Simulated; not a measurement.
# BeH₃+ (singlet): from Hartree-Fock to the top rungs at scale of all distances = 1.520, cc-pVTZ, part 2 of 2

Gaussian basis; cc-pVTZ, core rule «outside noble gas», up to 1 orbitals frozen. Earlier steps stand in the parts before.

## 8. CASSCF and NEVPT2, 2 electrons in 2 orbitals

Input file in.yaml:

```yaml
crystal:
  periodic: [false, false, false]
  atoms:
    - {symbol: Be, position_ang: [0.000000, 0.000000, 0.249063]}
    - {symbol: H, position_ang: [0.000000, 0.593353, -2.237846]}
    - {symbol: H, position_ang: [0.000000, 0.000000, 2.248772]}
    - {symbol: H, position_ang: [0.000000, -0.593353, -2.237846]}
basis:
  gaussian: {orbitals: cc-pVTZ}
total_charge: 1
correlation: {method: sc_nevpt2, electrons: outside_noble_gas, active_space: {window: {electrons: 2, orbitals: 2}}}
```

On the command line:

```
> dft run in.yaml --threads 1 --pin off --events-out ev --progress --plain --max-ram 2393MiB
```

Standard output:

```text
Functional definition: HF
  name "HF"
  cite "Fock, Z. Phys. 61, 126 (1930) doi:10.1007/BF01340294"
  parent pbe
  exchange = exact_x
  correlation = 0
395 factors; integrals over basis functions are off by at most 1.3e-3 eV
mean field evaluation 1: about -431.5516 eV, gradient 5.9e0 eV
mean field evaluation 2: about -431.5476 eV, gradient 5.9e0 eV
mean field evaluation 4: about -431.9605 eV, gradient 4.2e-1 eV
mean field evaluation 8: about -431.9623 eV, gradient 4.4e-4 eV
mean field -431.96232957 eV, -15.8743228171 hartree, gradient 1.8e-6 eV, S^2 0.000000; 0 other end points of the search recorded, 0 dependent functions left out; unrestricted orbitals would lower it
reference -431.96232957 eV, -15.8743228171 hartree; 3, 3 occupied and 69, 69 virtual orbitals, 395 factors
state -432.96061717 eV, -15.9110092097 hartree
state -432.96061717 eV, -15.9110092097 hartree; corrected -434.12777867 eV, -15.9539016036 hartree
Total energy: -434.12777867 eV, -15.9539016036 hartree
```

It took 0.42 s on 1 thread of Arm Neoverse V1, shared host.

From the report: 4 determinants; active occupations 1.85, 0.15.

## 9. CASSCF and MRCISD+Q, 4 electrons in 7 orbitals

Changes to in.yaml since step 8:

```diff
@@ -10,2 +10,2 @@
 total_charge: 1
-correlation: {method: sc_nevpt2, electrons: outside_noble_gas, active_space: {window: {electrons: 2, orbitals: 2}}}
+correlation: {method: fic_mrcisd_q, electrons: outside_noble_gas, active_space: {window: {electrons: 4, orbitals: 7}, shells: [{species: Be, l: s, shell: 2}, {species: Be, l: p, shell: 2}, {species: H, l: s, shell: 1}]}}
```

Launched as before.

Standard output (excerpt; [...] marks lines left out):

```text
Functional definition: HF
  name "HF"
  cite "Fock, Z. Phys. 61, 126 (1930) doi:10.1007/BF01340294"
  parent pbe
[...]
862 factors; integrals over basis functions are off by at most 1.9e-7 eV
[...]
mean field -431.96232860 eV, -15.8743227815 hartree, gradient 1.6e-6 eV, S^2 0.000000; 0 other end points of the search recorded, 0 dependent functions left out; unrestricted orbitals would lower it
reference -431.96232860 eV, -15.8743227815 hartree; 3, 3 occupied and 69, 69 virtual orbitals, 862 factors
state -434.19340280 eV, -15.9563132461 hartree
contracted CI cycle   1: correlation 0.00000000 eV, 0.0000000000 hartree, residual 5.66e0 eV
contracted CI cycle   2: correlation -0.38748744 eV, -0.0142399007 hartree, residual 1.53e0 eV
contracted CI cycle   3: correlation -0.41451541 eV, -0.0152331603 hartree, residual 3.70e-1 eV
contracted CI cycle   4: correlation -0.41669863 eV, -0.0153133923 hartree, residual 1.43e-1 eV
contracted CI cycle   5: correlation -0.41694464 eV, -0.0153224329 hartree, residual 4.47e-2 eV
contracted CI cycle   6: correlation -0.41697085 eV, -0.0153233960 hartree, residual 1.62e-2 eV
contracted CI cycle   7: correlation -0.41697367 eV, -0.0153234997 hartree, residual 4.60e-3 eV
contracted CI cycle   8: correlation -0.41697389 eV, -0.0153235079 hartree, residual 1.36e-3 eV
contracted CI cycle   9: correlation -0.41697391 eV, -0.0153235087 hartree, residual 4.01e-4 eV
state -434.19340280 eV, -15.9563132461 hartree; corrected -434.61420169 eV, -15.9717773202 hartree
Total energy: -434.61420169 eV, -15.9717773202 hartree
Checks for a lower state left out: starts, orbital_swaps
```

It took 2.5 s on 1 thread of Arm Neoverse V1, shared host.

From the report: 133 determinants; active occupations 1.92, 1.85, 0.14, 0.07, 0.01, 0.01, 0.01.

## 10. CASSCF and NEVPT2, 4 electrons in 7 orbitals

Input file in.yaml:

```yaml
crystal:
  periodic: [false, false, false]
  atoms:
    - {symbol: Be, position_ang: [0.000000, 0.000000, 0.249063]}
    - {symbol: H, position_ang: [0.000000, 0.593353, -2.237846]}
    - {symbol: H, position_ang: [0.000000, 0.000000, 2.248772]}
    - {symbol: H, position_ang: [0.000000, -0.593353, -2.237846]}
basis:
  gaussian: {orbitals: cc-pVTZ}
total_charge: 1
correlation: {method: sc_nevpt2, electrons: outside_noble_gas, active_space: {window: {electrons: 4, orbitals: 7}, shells: [{species: Be, l: s, shell: 2}, {species: Be, l: p, shell: 2}, {species: H, l: s, shell: 1}]}}
```

Launched as before.

Standard output:

```text
Functional definition: HF
  name "HF"
  cite "Fock, Z. Phys. 61, 126 (1930) doi:10.1007/BF01340294"
  parent pbe
  exchange = exact_x
  correlation = 0
862 factors; integrals over basis functions are off by at most 1.9e-7 eV
mean field evaluation 1: about -431.5512 eV, gradient 5.9e0 eV
mean field evaluation 2: about -431.5476 eV, gradient 5.9e0 eV
mean field evaluation 4: about -431.9605 eV, gradient 4.2e-1 eV
mean field evaluation 8: about -431.9623 eV, gradient 4.3e-4 eV
mean field -431.96232860 eV, -15.8743227815 hartree, gradient 1.6e-6 eV, S^2 0.000000; 0 other end points of the search recorded, 0 dependent functions left out; unrestricted orbitals would lower it
reference -431.96232860 eV, -15.8743227815 hartree; 3, 3 occupied and 69, 69 virtual orbitals, 862 factors
state -434.19340280 eV, -15.9563132461 hartree
state -434.19340280 eV, -15.9563132461 hartree; corrected -434.47899850 eV, -15.9668086944 hartree
Total energy: -434.47899850 eV, -15.9668086944 hartree
Checks for a lower state left out: starts, orbital_swaps
```

It took 0.96 s on 1 thread of Arm Neoverse V1, shared host.

From the report: 133 determinants; active occupations 1.92, 1.85, 0.14, 0.07, 0.01, 0.01, 0.01.

## 11. Full CI

Changes to in.yaml since step 10:

```diff
@@ -10,2 +10,2 @@
 total_charge: 1
-correlation: {method: sc_nevpt2, electrons: outside_noble_gas, active_space: {window: {electrons: 4, orbitals: 7}, shells: [{species: Be, l: s, shell: 2}, {species: Be, l: p, shell: 2}, {species: H, l: s, shell: 1}]}}
+correlation: {method: fci, electrons: outside_noble_gas}
```

Launched as before.

Standard output:

```text
Functional definition: HF
  name "HF"
  cite "Fock, Z. Phys. 61, 126 (1930) doi:10.1007/BF01340294"
  parent pbe
  exchange = exact_x
  correlation = 0
862 factors; integrals over basis functions are off by at most 1.9e-7 eV
mean field evaluation 1: about -431.5512 eV, gradient 5.9e0 eV
mean field evaluation 2: about -431.5476 eV, gradient 5.9e0 eV
mean field evaluation 4: about -431.9605 eV, gradient 4.2e-1 eV
mean field evaluation 8: about -431.9623 eV, gradient 4.3e-4 eV
mean field -431.96232860 eV, -15.8743227815 hartree, gradient 1.6e-6 eV, S^2 0.000000; 0 other end points of the search recorded, 0 dependent functions left out; unrestricted orbitals would lower it
mean field evaluation 16: about -432.2171 eV, gradient 1.3e-1 eV
1 core orbitals not correlated: weight in the atoms' cores, before any rotation towards them, 1.000 or more for the frozen orbitals, at most 0.000 for the correlated occupied ones
reference -431.96232860 eV, -15.8743227815 hartree; 2, 2 occupied and 69, 69 virtual orbitals, 862 factors
state -434.62468840 eV, -15.9721626996 hartree
Total energy: -434.62468840 eV, -15.9721626996 hartree
```

Run time: 9.5 s. Hardware: 1 thread of Arm Neoverse V1, shared host; peak memory 0.32 GiB.

From the report: 1,572,589 determinants, symmetry A1.

## 12. How many determinants matter

Natural occupations of the FCI state about the gap (report; correlated orbitals 1 to 10): 1.919, 1.851, 0.125, 0.061, 0.011, 0.008, 0.008, 0.004, 0.004, 0.003. The count of effectively unpaired electrons, Σ n²(2 − n)², is 0.17; a single determinant of this spin has 0.

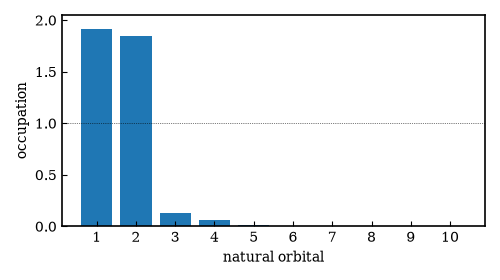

Natural occupations of the FCI state.

## 13. Misses and costs

The yardstick is full CI for this spin, exact in this basis with these frozen cores. Rows without a time are mean-field rows or come out of runs for another level: lower rungs of the coupled-cluster runs, CASSCF and MRCISD of the multireference runs, or the Hartree-Fock search.

Differences are taken before rounding.

```
          method  energy from the lowest RHF (kcal/mol)  from FCI (kcal/mol)    time
             RHF                                   0.00               +61.40        
             UHF                                  -5.89               +55.50        
            RMP2                                 -43.61               +17.79        
            UMP2                                 -37.46               +23.94        
           RCCSD                                 -60.85                +0.54        
           UCCSD                                 -60.78                +0.62        
        RCCSD(T)                                 -61.27                +0.12  0.57 s
        UCCSD(T)                                 -61.20                +0.20   2.1 s
         BCCD(T)                                 -61.27                +0.12  0.85 s
          RCCSDT                                 -61.37                +0.03        
          UCCSDT                                 -61.35                +0.05        
       RCCSDT(Q)                                 -61.39                +0.01   9.5 s
       UCCSDT(Q)                                 -61.37                +0.02    39 s
     CASSCF pair                                 -23.02               +38.37        
     NEVPT2 pair                                 -49.94               +11.46  0.42 s
  CASSCF valence                                 -51.45                +9.95        
  NEVPT2 valence                                 -58.04                +3.36  0.96 s
  MRCISD valence                                 -61.07                +0.33        
MRCISD+Q valence                                 -61.15                +0.24   2.5 s
             FCI                                 -61.40                    0   9.5 s
```

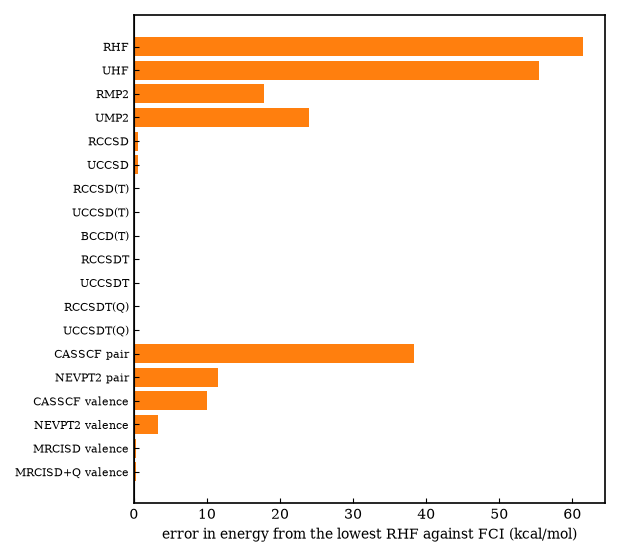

How far each level lands from FCI.

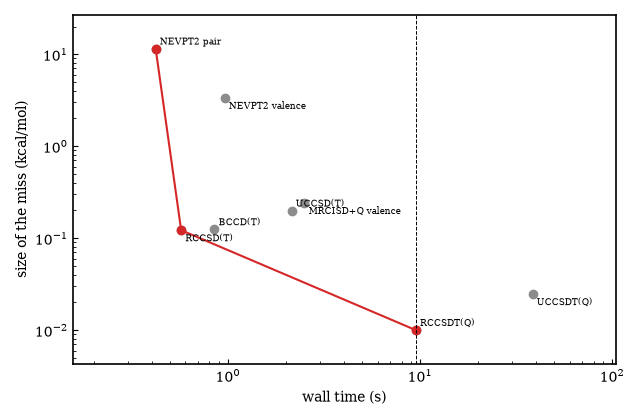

Miss against cost. Red marks the levels that no quicker level drawn beats (of those quicker than the yardstick), and the dashed line is the time of FCI. Misses under 0.01 kcal/mol are drawn at that value. Times are from a shared host.

## 14. Results

What follows sums up all 2 parts.

| quantity | value |
| --- | --- |
| FCI from the RHF energy | -2.6624 eV |
| RMP2 from FCI | +17.79 kcal/mol |
| UMP2 from FCI | +23.94 kcal/mol |
| RCCSD from FCI | +0.54 kcal/mol |
| RCCSD(T) from FCI | +0.12 kcal/mol |
| UCCSD(T) from FCI | +0.20 kcal/mol |
| RCCSDT(Q) from FCI | +0.01 kcal/mol |
| UCCSDT(Q) from FCI | +0.02 kcal/mol |
| NEVPT2 pair from FCI | +11.46 kcal/mol |
| NEVPT2 valence from FCI | +3.36 kcal/mol |
| MRCISD+Q valence from FCI | +0.24 kcal/mol |
| levels within 1 kcal/mol (43 meV) | RCCSD, UCCSD, RCCSD(T), UCCSD(T), BCCD(T), RCCSDT, UCCSDT, RCCSDT(Q), UCCSDT(Q), MRCISD valence, MRCISD+Q valence |
| T1 diagnostic | 0.025 |
| effectively unpaired electrons | 0.17 |

What this shows: RCCSD(T) lands +0.12 kcal/mol from the yardstick (0.2 % of the correlation energy). One determinant dominates. Of the multireference levels listed MRCISD+Q valence comes nearest in total energy (+0.24 kcal/mol), which doesn't show that its space is the better one. These misses are within one basis, not against nature.

For cost: RCCSDT(Q) gets within 0.01 kcal/mol in 9.5 s, where FCI took 9.5 s; the quickest level in the cost chart, NEVPT2 pair, takes 0.42 s and misses by 11.46 kcal/mol.
